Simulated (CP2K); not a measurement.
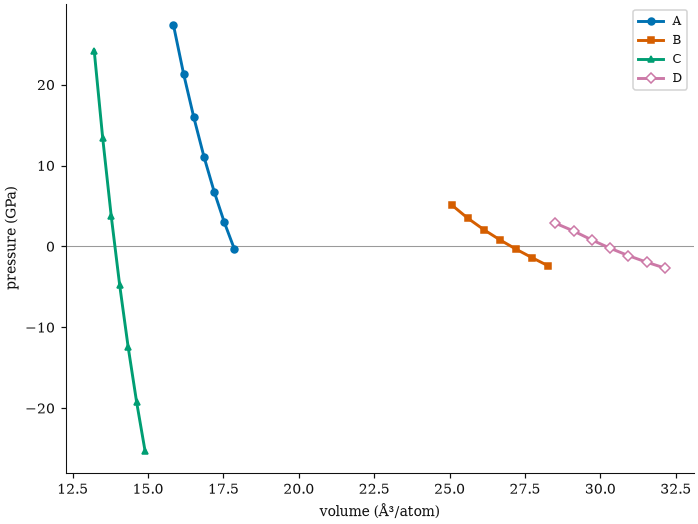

Plotted: pressure against volume, with one curve for each element, for Au, Ir, Pb and Sb (all in space group Fm-3m (No. 225)). The labels are replaced by letters.

Method: DFT in Gaussian orbitals with a plane-wave density, no spin polarisation; energies at scaled volumes of the given cell, shape and fractions fixed, counted from the fit's minimum, third-order Birch-Murnaghan fit (CP2K 2026.2). Level: r2SCAN.

| setting | value |
| --- | --- |
| occupations | Fermi–Dirac |
| potentials | GTH SCAN with UZH TZVP basis |
| density cutoff | 9184 eV |

### Which letter stands for which compound?

A: Au; B: Sb; C: Ir; D: Pb.

Limits of the calculation: the fit and the printed pressures don't fully agree, or the minimum lies near the end of the range (Au); spin-orbit coupling left out, heavy elements (Au, Pb).

Timing: 4 timed runs behind this (r2SCAN equation of state) took 1.7 to 15 min of wall time each, on one thread of Arm Neoverse V1 or Arm Neoverse V2. The hosts were shared with other jobs.
